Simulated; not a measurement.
# Counting the atoms in a cell of ScCd

ScCd (space group Pm3̄m, No. 221); a = 3.522 Å. This is the relaxed structure, by r²SCAN.

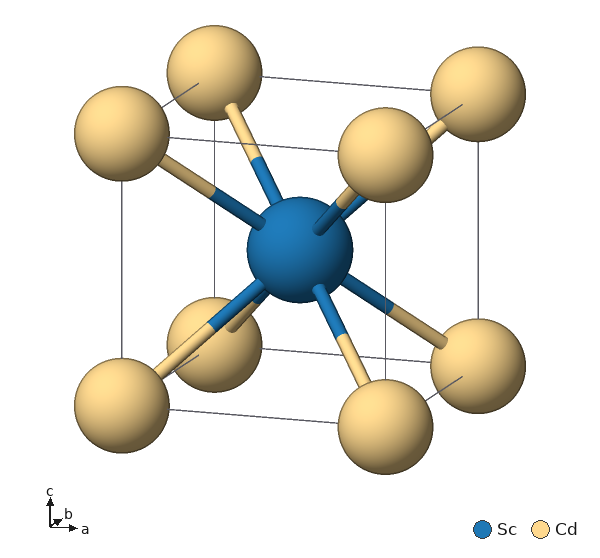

The picture shows more atoms than one cell owns: a corner is shared by eight cells, an edge by four and a face by two. That gives:

| element | place | drawn | share of each | atoms |
| --- | --- | --- | --- | --- |
| Sc | inside | 1 | 1 | 1 |
| Cd | at a corner | 8 | 1/8 | 1 |

So the cell holds 1 Sc and 1 Cd, which is one formula unit of ScCd.

Its volume is 43.68 Å³ and the atoms in it weigh 157.37 u, so the density is 157.37 × 1.6605 / 43.68 = 5.98 g/cm³.

The structure is taken as given: this run doesn't tell whether it is the form that the compound takes at room conditions.

The run (cell relaxation, r2SCAN, ScCd, 2 atoms, k-mesh 11×11×11, cutoff 500 eV) took 18 s on 1 thread of Arm Neoverse V2, shared host.
